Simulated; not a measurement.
# Sc₃FeC₄: which moments are parallel?

Sc₃FeC₄, orthorhombic, space group Immm (No. 71). Collinear spins, PBE. Arrows show the moments; their direction in space is only a way to draw them. Other atoms are drawn small. Thin lines mark a cell that repeats in the calculation.

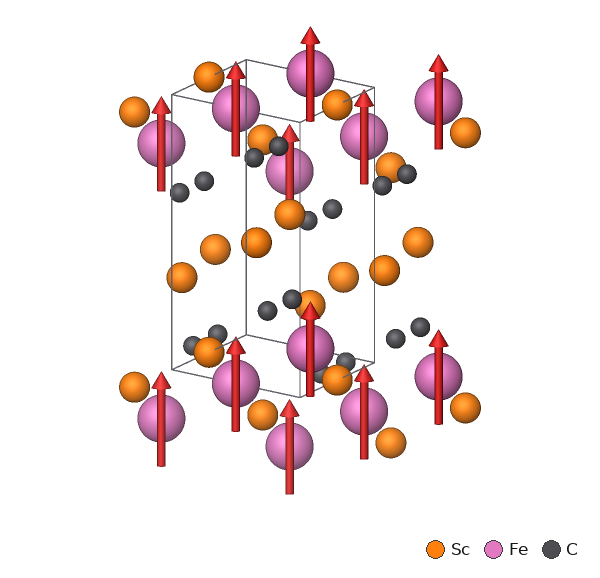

The Fe atoms carry 0.68 μB each, as the program attributes them to the atoms. The cell that ran holds one such atom, so the moments of all Fe atoms are parallel by construction. One run doesn't tell whether another order has a lower energy.

Cost of the run (SCF, PBE, spin-polarised, Sc3FeC4, 8 atoms, k-mesh 14×14×14, cutoff 420 eV): 71 s of wall time on 4 threads of AMD EPYC 7B13 (Zen 3), shared host.
